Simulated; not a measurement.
# C2H8O2S2Zr: one molecule under many settings

Aim: run C2H8O2S2Zr under a spread of inputs, and see what each costs and gives.

The runs use an electronic-structure code, Gaussian basis; the settings change from run to run.

## 1. The geometry

The geometry comes from an earlier relaxation with PBE0-D4 in a triple-zeta def2 set; it is a stationary point, not always the lowest conformer. Zr takes a core potential in def2 sets; no spin-orbit term is included.

SMILES `C[O][Zr]([SH])([SH])[O]C`, 15 atoms, charge 0, spin multiplicity 1.

Atoms are counted from 1 here; the program's logs count them from 0.

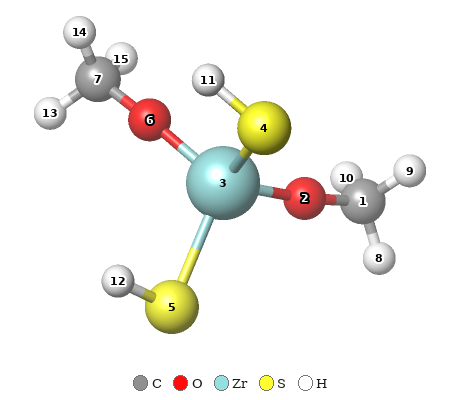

The geometry (carbon grey, oxygen red, zirconium light teal, sulfur yellow, hydrogen white); atoms are numbered from 1 in the order of the file.

Geometry (Å):

```mol
C2H8O2S2Zr
  3D, bonds by distance, orders not assigned

 15 14  0  0  0  0  0  0  0  0999 V2000
    1.5897   -1.3212    2.2017 C   0  0
    1.2147   -0.8524    0.9446 O   0  0
    0.4888   -0.2135   -0.6835 Zr  0  0
    0.0229   -2.1115   -2.1972 S   0  0
    2.2465    1.2603   -1.5916 S   0  0
   -1.1381    0.7525   -0.5155 O   0  0
   -2.2351    1.5524   -0.2065 C   0  0
    2.6490   -1.1118    2.3765 H   0  0
    1.4314   -2.4019    2.2632 H   0  0
    1.0019   -0.8338    2.9855 H   0  0
   -1.1724   -1.5876   -2.5258 H   0  0
    1.5072    1.5575   -2.6773 H   0  0
   -2.0095    2.6024   -0.4159 H   0  0
   -3.0981    1.2537   -0.8091 H   0  0
   -2.4987    1.4548    0.8510 H   0  0
  1  2  8  0
  2  3  8  0
  3  4  8  0
  3  5  8  0
  3  6  8  0
  6  7  8  0
  1  8  8  0
  1  9  8  0
  1 10  8  0
  4 11  8  0
  5 12  8  0
  7 13  8  0
  7 14  8  0
  7 15  8  0
M  END
```

## 2. r2SCAN50/ANO-RCC-VTZP

Set apart from the defaults: charge +1, multiplicity 2, atoms shaken by 0.08 Å, D3(BJ) dispersion.

Contents of in.yaml:

```yaml
crystal:
  periodic: [false, false, false]
  atoms:
    - {symbol: C, position_ang: [1.601430, -1.328566, 2.206091]}
    - {symbol: O, position_ang: [1.183192, -0.823132, 0.906157]}
    - {symbol: Zr, position_ang: [0.505642, -0.291390, -0.615968]}
    - {symbol: S, position_ang: [0.055905, -2.128567, -2.135354]}
    - {symbol: S, position_ang: [2.164654, 1.313273, -1.676460]}
    - {symbol: O, position_ang: [-0.970421, 0.743335, -0.470279]}
    - {symbol: C, position_ang: [-2.191594, 1.548268, -0.069404]}
    - {symbol: H, position_ang: [2.609897, -1.155136, 2.416592]}
    - {symbol: H, position_ang: [1.537143, -2.351703, 2.223100]}
    - {symbol: H, position_ang: [1.151175, -0.820081, 3.117693]}
    - {symbol: H, position_ang: [-1.158231, -1.518001, -2.531964]}
    - {symbol: H, position_ang: [1.541145, 1.625009, -2.531749]}
    - {symbol: H, position_ang: [-1.992790, 2.653868, -0.339837]}
    - {symbol: H, position_ang: [-3.128889, 1.245925, -0.958438]}
    - {symbol: H, position_ang: [-2.472123, 1.519169, 0.774362]}
basis:
  gaussian: {orbitals: ANO-RCC-VTZP}
total_charge: 1
magnetization: {spin_polarized: true, initial_magnetization: 1}
hamiltonian: {xc: {name: r2SCAN50}, dispersion: d3bj}
output: {forces: true}
```

The run is started by

```bash
> dft run in.yaml --threads 2 --pin off --events-out ev --progress --plain --max-ram 32768MiB --backend cuda --devices 0, --max-vram 18GiB
```

Output, shortened:

```text
Warning: the engine holds no damping parameters fitted to this dispersion correction and functional, so the run takes those fitted to r2scan50 beside the three-body term, which d3bj leaves out (hamiltonian.dispersion, under Limitations)
Functional definition: r2SCAN50
  name "r2SCAN50"
  cite "Bursch, Neugebauer, Ehlert & Grimme, J. Chem. Phys. 156, 134105 (2022) doi:10.1063/5.0086040"
  cite "Furness, Kaplan, Ning, Perdew & Sun, J. Phys. Chem. Lett. 11, 8208 (2020) doi:10.1021/acs.jpclett.0c02405"
  cite "Furness, Kaplan, Ning, Perdew & Sun, J. Phys. Chem. Lett. 11, 9248 (2020) doi:10.1021/acs.jpclett.0c03077"
  parent r2scan
[...]
3102 factors; their error is unknown
[...]
mean field -125936.82607123 eV, -4628.0929950709 hartree, gradient 2.8e-5 eV, S^2 0.770941; 4 other end points of the search recorded, 0 dependent functions left out
[...]
reference -125936.82608988 eV, -4628.0929957565 hartree; 54, 53 occupied and 314, 315 virtual orbitals, 3102 factors
Total energy: -125936.98793797 eV, -4628.0989435642 hartree
Relativity: scalar
Atom 0 at     1.601430    -1.328566     2.206091 Å, force    -0.948080     2.714311     0.642687 eV/Å
Atom 1 at     1.183192    -0.823132     0.906157 Å, force     2.390948    -1.778541     5.809526 eV/Å
Atom 2 at     0.505642    -0.291390    -0.615968 Å, force    -1.287389    -0.225724    -3.154208 eV/Å
Atom 3 at     0.055905    -2.128567    -2.135354 Å, force    -1.424518     0.549184    -0.689941 eV/Å
Atom 4 at     2.164654     1.313273    -1.676460 Å, force     7.765937    -2.884256     8.889421 eV/Å
Atom 5 at    -0.970421     0.743335    -0.470279 Å, force    -4.154901     2.782377     1.669210 eV/Å
Atom 6 at    -2.191594     1.548268    -0.069404 Å, force     2.805235     1.288554   -16.880462 eV/Å
Atom 7 at     2.609897    -1.155136     2.416592 Å, force     1.685747     0.677279    -0.713615 eV/Å
Atom 8 at     1.537143    -2.351703     2.223100 Å, force    -0.945915    -2.167143    -0.030940 eV/Å
Atom 9 at     1.151175    -0.820081     3.117693 Å, force    -0.364005    -0.775782    -1.891059 eV/Å
Atom 10 at    -1.158231    -1.518001    -2.531964 Å, force     1.554750    -0.718424     0.428608 eV/Å
Atom 11 at     1.541145     1.625009    -2.531749 Å, force    -6.965982     3.517761    -9.480462 eV/Å
Atom 12 at    -1.992790     2.653868    -0.339837 Å, force     0.025590    -2.158523     0.490376 eV/Å
Atom 13 at    -3.128889     1.245925    -0.958438 Å, force     3.137668     0.714939     3.381874 eV/Å
Atom 14 at    -2.472123     1.519169     0.774362 Å, force    -3.275086    -1.536011    11.528986 eV/Å
Dipole moment:     0.140978     0.735564     0.204381 e Å
```

It took 31 s on 1 × H100 (card shared with other runs) with 2 threads of AMD EPYC 7R13, shared host; peak host memory 1.6 GiB.

Largest force 17.160 eV/Å, ⟨S²⟩ 0.771.

## 3. PBE0-DH/def2-TZVPP

Options: unrestricted orbitals, finite nuclei, high accuracy.

Contents of in.yaml:

```yaml
crystal:
  periodic: [false, false, false]
  atoms:
    - {symbol: C, position_ang: [1.589698, -1.321187, 2.201671]}
    - {symbol: O, position_ang: [1.214666, -0.852385, 0.944627]}
    - {symbol: Zr, position_ang: [0.488757, -0.213485, -0.683503]}
    - {symbol: S, position_ang: [0.022891, -2.111476, -2.197249]}
    - {symbol: S, position_ang: [2.246506, 1.260285, -1.591588]}
    - {symbol: O, position_ang: [-1.138133, 0.752487, -0.515490]}
    - {symbol: C, position_ang: [-2.235050, 1.552439, -0.206495]}
    - {symbol: H, position_ang: [2.648953, -1.111803, 2.376516]}
    - {symbol: H, position_ang: [1.431409, -2.401946, 2.263218]}
    - {symbol: H, position_ang: [1.001864, -0.833797, 2.985450]}
    - {symbol: H, position_ang: [-1.172434, -1.587568, -2.525825]}
    - {symbol: H, position_ang: [1.507207, 1.557498, -2.677320]}
    - {symbol: H, position_ang: [-2.009519, 2.602446, -0.415900]}
    - {symbol: H, position_ang: [-3.098148, 1.253731, -0.809146]}
    - {symbol: H, position_ang: [-2.498655, 1.454751, 0.851034]}
basis:
  gaussian: {orbitals: def2-TZVPP, nuclear_model: gaussian}
magnetization: {spin_polarized: true, initial_magnetization: 0}
hamiltonian: {xc: {name: PBE0-DH}}
accuracy: high
output: {forces: true}
```

The command is unchanged.

Output, shortened:

```text
Functional definition: PBE0-DH
  name "PBE0-DH"
  cite "Brémond & Adamo, J. Chem. Phys. 135, 024106 (2011) doi:10.1063/1.3604569"
  cite "Perdew, Burke & Ernzerhof, Phys. Rev. Lett. 77, 3865 (1996) doi:10.1103/PhysRevLett.77.3865"
[...]
6713 factors; integrals over basis functions are off by at most 1.8e-7 eV
[...]
mean field -29236.16371611 eV, -1074.4091995834 hartree, gradient 2.9e-8 eV, S^2 0.000000; 0 other end points of the search recorded, 0 dependent functions left out
14 core orbitals not correlated: weight in the atoms' cores, before any rotation towards them, 1.000 or more for the frozen orbitals, at most 0.000 for the correlated occupied ones
reference -29236.16371955 eV, -1074.4091997101 hartree; 26, 26 occupied and 336, 336 virtual orbitals, 6713 factors
second order -51.70757977 eV of doubles, -0.00000000 eV of singles
[...]
Atom 5 at    -1.138133     0.752487    -0.515490 Å, force     0.073092    -0.022312     0.032161 eV/Å
Atom 6 at    -2.235050     1.552439    -0.206495 Å, force    -0.043512     0.026997     0.003250 eV/Å
Atom 7 at     2.648953    -1.111803     2.376516 Å, force    -0.169010    -0.030527    -0.032647 eV/Å
Atom 8 at     1.431409    -2.401946     2.263218 Å, force     0.022808     0.173469    -0.016149 eV/Å
Atom 9 at     1.001864    -0.833797     2.985450 Å, force     0.090194    -0.073814    -0.131536 eV/Å
Atom 10 at    -1.172434    -1.587568    -2.525825 Å, force     0.144891    -0.053504     0.044839 eV/Å
Atom 11 at     1.507207     1.557498    -2.677320 Å, force     0.083578    -0.037858     0.132164 eV/Å
Atom 12 at    -2.009519     2.602446    -0.415900 Å, force    -0.029057    -0.165599     0.030594 eV/Å
Atom 13 at    -3.098148     1.253731    -0.809146 Å, force     0.137361     0.042310     0.091567 eV/Å
Atom 14 at    -2.498655     1.454751     0.851034 Å, force     0.047016     0.009830    -0.163345 eV/Å
Dipole moment:    -0.544432     0.205784     0.594254 e Å
```

It took 30 s on 1 × H100 (card shared with other runs) with 2 threads of AMD EPYC 7R13, shared host; peak host memory 6.3 GiB.

Largest force 0.181 eV/Å, dipole 4.00 D, ⟨S²⟩ 0.000.

## 4. revPBE0/def2-TZVPP

Set apart from the defaults: a grid of angular degree 47, D3(BJ) with three-body dispersion.

Edit in.yaml of step 3 so:

```diff
@@ -19,6 +19,4 @@
 basis:
-  gaussian: {orbitals: def2-TZVPP, nuclear_model: gaussian}
-magnetization: {spin_polarized: true, initial_magnetization: 0}
-hamiltonian: {xc: {name: PBE0-DH}}
-accuracy: high
+  gaussian: {orbitals: def2-TZVPP, final_grid: {core_spheres: 20, valence_spheres: 16, degree: 47}}
+hamiltonian: {xc: {name: revPBE0}, dispersion: d3bjatm}
 output: {forces: true}
```

Launched as before.

Output, shortened:

```text
Functional definition: revPBE0
  name "revPBE0"
  cite "Zhang & Yang, Phys. Rev. Lett. 80, 890 (1998) doi:10.1103/PhysRevLett.80.890"
  cite "Adamo & Barone, J. Chem. Phys. 110, 6158 (1999) doi:10.1063/1.478522"
  cite "Perdew, Burke & Ernzerhof, Phys. Rev. Lett. 77, 3865 (1996) doi:10.1103/PhysRevLett.77.3865"
[...]
2154 factors; their error is unknown
[...]
mean field -29252.83915619 eV, -1075.0220107036 hartree, gradient 4.8e-5 eV, S^2 0.000000; 0 other end points of the search recorded, 0 dependent functions left out
[...]
reference -29252.83922198 eV, -1075.0220131211 hartree; 40, 40 occupied and 336, 336 virtual orbitals, 2154 factors
Total energy: -29253.57583068 eV, -1075.0490829915 hartree
Atom 0 at     1.589698    -1.321187     2.201671 Å, force     0.030878    -0.037197     0.099206 eV/Å
[...]
Atom 5 at    -1.138133     0.752487    -0.515490 Å, force     0.087164    -0.062973    -0.020572 eV/Å
Atom 6 at    -2.235050     1.552439    -0.206495 Å, force    -0.082228     0.060759     0.022525 eV/Å
Atom 7 at     2.648953    -1.111803     2.376516 Å, force    -0.011697    -0.002886     0.000597 eV/Å
Atom 8 at     1.431409    -2.401946     2.263218 Å, force     0.002315     0.011918     0.001532 eV/Å
Atom 9 at     1.001864    -0.833797     2.985450 Å, force     0.006685    -0.006207    -0.006201 eV/Å
Atom 10 at    -1.172434    -1.587568    -2.525825 Å, force     0.015724    -0.002722     0.004541 eV/Å
Atom 11 at     1.507207     1.557498    -2.677320 Å, force     0.006996    -0.003497     0.014061 eV/Å
Atom 12 at    -2.009519     2.602446    -0.415900 Å, force    -0.003052    -0.006417     0.001918 eV/Å
Atom 13 at    -3.098148     1.253731    -0.809146 Å, force     0.004624     0.002806     0.004558 eV/Å
Atom 14 at    -2.498655     1.454751     0.851034 Å, force    -0.000032     0.002177    -0.005394 eV/Å
Dipole moment:    -0.532056     0.200578     0.583431 e Å
```

It took 12 s on 1 × H100 (card shared with other runs) with 2 threads of AMD EPYC 7R13, shared host; peak host memory 1 GiB.

Largest force 0.110 eV/Å, dipole 3.91 D.

## 5. B97M-V/cc-pVTZ-DK

Set apart from the defaults: multiplicity 3, restricted open-shell orbitals, a grid of angular degree 11, finite nuclei, relativity set to none.

Edit in.yaml of step 4 so:

```diff
@@ -19,4 +19,5 @@
 basis:
-  gaussian: {orbitals: def2-TZVPP, final_grid: {core_spheres: 20, valence_spheres: 16, degree: 47}}
-hamiltonian: {xc: {name: revPBE0}, dispersion: d3bjatm}
+  gaussian: {orbitals: cc-pVTZ-DK, final_grid: {core_spheres: 5, valence_spheres: 4, degree: 11}, nuclear_model: gaussian}
+magnetization: {spin_polarized: false, initial_magnetization: 2}
+hamiltonian: {xc: {name: B97M-V}, pseudopotentials: {relativity: none}}
 output: {forces: true}
```

Launched as before.

Output, shortened:

```text
Functional definition: B97M-V
  name "B97M-V"
  cite "Mardirossian & Head-Gordon, J. Chem. Phys. 142, 074111 (2015) doi:10.1063/1.4907719"
  cite "Becke, J. Chem. Phys. 107, 8554 (1997) doi:10.1063/1.475007"
  cite "Vydrov & Van Voorhis, J. Chem. Phys. 133, 244103 (2010) doi:10.1063/1.3521275"
  # Of w^i u^j: cxij and so on, Table III.
[...]
  gx(w, u) = cx00 + cx01*u + cx02*u^2 + (cx10 + cx11*u)*w
  gss(w, u) = css00 + css02*u^2 + css10*w + (css32*w^3 + css42*w^4)*u^2
  gos(w, u) = cos00 + cos01*u + cos03*u^3 + cos10*w + cos32*w^3*u^2
[...]
      + integral(e_c_pw_mod_opposite_spin*gos(b97_w_opposite, b97_u_opposite)) + vv10(b, c)
2248 factors; their error is unknown
[...]
mean field -122996.90837651 eV, -4520.0530125379 hartree, gradient 2.0e-5 eV, S^2 2.000000; 10 other end points of the search recorded, 0 dependent functions left out
[...]
WARN: the results are in doubt because the basis set is contracted for relativity, which is off
[...]
Atom 5 at    -1.138133     0.752487    -0.515490 Å, force    -1.237658     1.096691    -0.109449 eV/Å
Atom 6 at    -2.235050     1.552439    -0.206495 Å, force     0.231406    -0.382799    -0.405107 eV/Å
Atom 7 at     2.648953    -1.111803     2.376516 Å, force    -0.219943     0.048601     0.282175 eV/Å
Atom 8 at     1.431409    -2.401946     2.263218 Å, force     0.001848     0.145414    -0.059848 eV/Å
Atom 9 at     1.001864    -0.833797     2.985450 Å, force     0.208348    -0.117369    -0.107425 eV/Å
Atom 10 at    -1.172434    -1.587568    -2.525825 Å, force    -0.323021     0.041769     0.058998 eV/Å
Atom 11 at     1.507207     1.557498    -2.677320 Å, force     0.248525     0.105250    -0.120402 eV/Å
Atom 12 at    -2.009519     2.602446    -0.415900 Å, force    -0.055993    -0.123551     0.238240 eV/Å
Atom 13 at    -3.098148     1.253731    -0.809146 Å, force     0.049971     0.172416     0.234981 eV/Å
Atom 14 at    -2.498655     1.454751     0.851034 Å, force    -0.128291     0.133544    -0.187728 eV/Å
Dipole moment:    -0.349854     0.172311     0.221710 e Å
In doubt: the basis set is contracted for relativity, which is off
```

Wall time 49 s (1 × H100 (card shared with other runs) with 2 threads of AMD EPYC 7R13, shared host); peak host memory 1.4 GiB.

Largest force 1.687 eV/Å, dipole 2.15 D. The log holds a warning on this run.

## 6. CAM-B3LYP/def2-SVP

Set apart from the defaults: D4 dispersion, high accuracy, the search for lower states set to light.

Edit in.yaml of step 5 so:

```diff
@@ -19,5 +19,6 @@
 basis:
-  gaussian: {orbitals: cc-pVTZ-DK, final_grid: {core_spheres: 5, valence_spheres: 4, degree: 11}, nuclear_model: gaussian}
-magnetization: {spin_polarized: false, initial_magnetization: 2}
-hamiltonian: {xc: {name: B97M-V}, pseudopotentials: {relativity: none}}
+  gaussian: {orbitals: def2-SVP}
+hamiltonian: {xc: {name: CAM-B3LYP}, dispersion: d4}
+accuracy: high
+scf: {lower_state_search: light}
 output: {forces: true}
```

The run is started by

```bash
> dft run in.yaml --threads 2 --pin off --events-out ev --progress --plain --max-ram 32768MiB --backend cpu
```

Output, shortened:

```text
Functional definition: CAM-B3LYP
  name "CAM-B3LYP"
  cite "Yanai, Tew & Handy, Chem. Phys. Lett. 393, 51 (2004) doi:10.1016/j.cplett.2004.06.011"
  cite "Iikura, Tsuneda, Yanai & Hirao, J. Chem. Phys. 115, 3540 (2001) doi:10.1063/1.1383587"
  cite "Becke, Phys. Rev. A 38, 3098 (1988) doi:10.1103/PhysRevA.38.3098"
  cite "Lee, Yang & Parr, Phys. Rev. B 37, 785 (1988) doi:10.1103/PhysRevB.37.785"
  cite "Vosko, Wilk & Nusair, Can. J. Phys. 58, 1200 (1980) doi:10.1139/p80-159"
[...]
  # Exact exchange under (alpha + beta erf(omega r))/r, Becke's under what is left of 1/r.
[...]
3807 factors; integrals over basis functions are off by at most 2.5e-8 eV
761 factors; integrals over basis functions are off by at most 1.7e-9 eV
[...]
Atom 5 at    -1.138133     0.752487    -0.515490 Å, force    -0.065031     0.042891     0.020912 eV/Å
Atom 6 at    -2.235050     1.552439    -0.206495 Å, force     0.195976    -0.161685    -0.079392 eV/Å
Atom 7 at     2.648953    -1.111803     2.376516 Å, force     0.257023     0.035860     0.074934 eV/Å
Atom 8 at     1.431409    -2.401946     2.263218 Å, force    -0.026533    -0.266255     0.044734 eV/Å
Atom 9 at     1.001864    -0.833797     2.985450 Å, force    -0.129270     0.103268     0.215176 eV/Å
Atom 10 at    -1.172434    -1.587568    -2.525825 Å, force    -0.141796     0.039704    -0.053887 eV/Å
Atom 11 at     1.507207     1.557498    -2.677320 Å, force    -0.065646     0.051347    -0.136833 eV/Å
Atom 12 at    -2.009519     2.602446    -0.415900 Å, force     0.023910     0.272301    -0.042202 eV/Å
Atom 13 at    -3.098148     1.253731    -0.809146 Å, force    -0.235742    -0.045245    -0.132533 eV/Å
Atom 14 at    -2.498655     1.454751     0.851034 Å, force    -0.089316    -0.003145     0.260638 eV/Å
Dipole moment:    -0.598914     0.226997     0.582501 e Å
```

It took 27 s on 2 threads of AMD EPYC 7R13, shared host; peak memory 1.2 GiB.

Largest force 0.277 eV/Å, dipole 4.16 D.

## 7. rPW86-PBE/def2-TZVP

Options: charge -1, multiplicity 2, atoms shaken by 0.08 Å, high accuracy, the search for lower states set to off.

Contents of in.yaml:

```yaml
crystal:
  periodic: [false, false, false]
  atoms:
    - {symbol: C, position_ang: [1.645622, -1.494487, 2.471205]}
    - {symbol: O, position_ang: [1.183269, -0.747440, 0.681957]}
    - {symbol: Zr, position_ang: [0.561226, -0.178255, -0.539871]}
    - {symbol: S, position_ang: [-0.067731, -2.013218, -2.202086]}
    - {symbol: S, position_ang: [2.264204, 1.346138, -1.577436]}
    - {symbol: O, position_ang: [-1.212966, 0.853458, -0.372218]}
    - {symbol: C, position_ang: [-2.307644, 1.576306, -0.256537]}
    - {symbol: H, position_ang: [2.575515, -1.155556, 2.232383]}
    - {symbol: H, position_ang: [1.393534, -2.398273, 2.258498]}
    - {symbol: H, position_ang: [1.110065, -0.835918, 2.977600]}
    - {symbol: H, position_ang: [-1.186049, -1.539768, -2.486399]}
    - {symbol: H, position_ang: [1.580582, 1.435059, -2.661069]}
    - {symbol: H, position_ang: [-2.096275, 2.572021, -0.336645]}
    - {symbol: H, position_ang: [-2.999031, 1.218840, -0.731278]}
    - {symbol: H, position_ang: [-2.542201, 1.341380, 0.860203]}
basis:
  gaussian: {orbitals: def2-TZVP}
total_charge: -1
magnetization: {spin_polarized: true, initial_magnetization: 1}
hamiltonian: {xc: {name: rPW86-PBE}}
accuracy: high
scf: {lower_state_search: off}
output: {forces: true}
```

The run is started by

```bash
> dft run in.yaml --threads 2 --pin off --events-out ev --progress --plain --max-ram 32768MiB --backend cuda --devices 0, --max-vram 18GiB
```

Output, shortened:

```text
Functional definition: rPW86-PBE
  name "rPW86-PBE"
  cite "Murray, Lee & Langreth, J. Chem. Theory Comput. 5, 2754 (2009) doi:10.1021/ct900365q"
  cite "Perdew, Burke & Ernzerhof, Phys. Rev. Lett. 77, 3865 (1996) doi:10.1103/PhysRevLett.77.3865"
  parent pbe
[...]
5260 factors; integrals over basis functions are off by at most 1.0e-7 eV
[...]
mean field -29287.87189100 eV, -1076.3094399616 hartree, gradient 4.2e-8 eV, S^2 0.752724; 0 other end points of the search recorded, 0 dependent functions left out
[...]
reference -29287.87191326 eV, -1076.3094407797 hartree; 41, 40 occupied and 245, 246 virtual orbitals, 5260 factors
Total energy: -29287.87191326 eV, -1076.3094407797 hartree
Atom 0 at     1.645622    -1.494487     2.471205 Å, force     2.757217     1.410040     2.010357 eV/Å
Atom 1 at     1.183269    -0.747440     0.681957 Å, force     9.531193    -8.542671    18.579633 eV/Å
[...]
Atom 7 at     2.575515    -1.155556     2.232383 Å, force     2.625196     0.517178    -0.459887 eV/Å
Atom 8 at     1.393534    -2.398273     2.258498 Å, force    -1.762196    -5.459001    -1.166056 eV/Å
Atom 9 at     1.110065    -0.835918     2.977600 Å, force    -2.731624     2.467523     2.245353 eV/Å
Atom 10 at    -1.186049    -1.539768    -2.486399 Å, force    -2.988861     1.432979    -0.784342 eV/Å
Atom 11 at     1.580582     1.435059    -2.661069 Å, force    -1.114497     0.173376    -1.671254 eV/Å
Atom 12 at    -2.096275     2.572021    -0.336645 Å, force    -0.005659     3.244960    -0.545014 eV/Å
Atom 13 at    -2.999031     1.218840    -0.731278 Å, force    -8.078073    -3.324946    -5.809414 eV/Å
Atom 14 at    -2.542201     1.341380     0.860203 Å, force    -1.067979     1.223906    -0.694095 eV/Å
Dipole moment:    -0.508474     0.347205     0.042114 e Å
Checks for a lower state left out: stability, starts, cluster_reference, orbital_swaps, neighbouring_geometries, increment
```

It took 25 s on 1 × H100 (card shared with other runs) with 2 threads of AMD EPYC 7R13, shared host; peak host memory 1.5 GiB.

Largest force 25.781 eV/Å, ⟨S²⟩ 0.753.

[end of part 1 of 2]
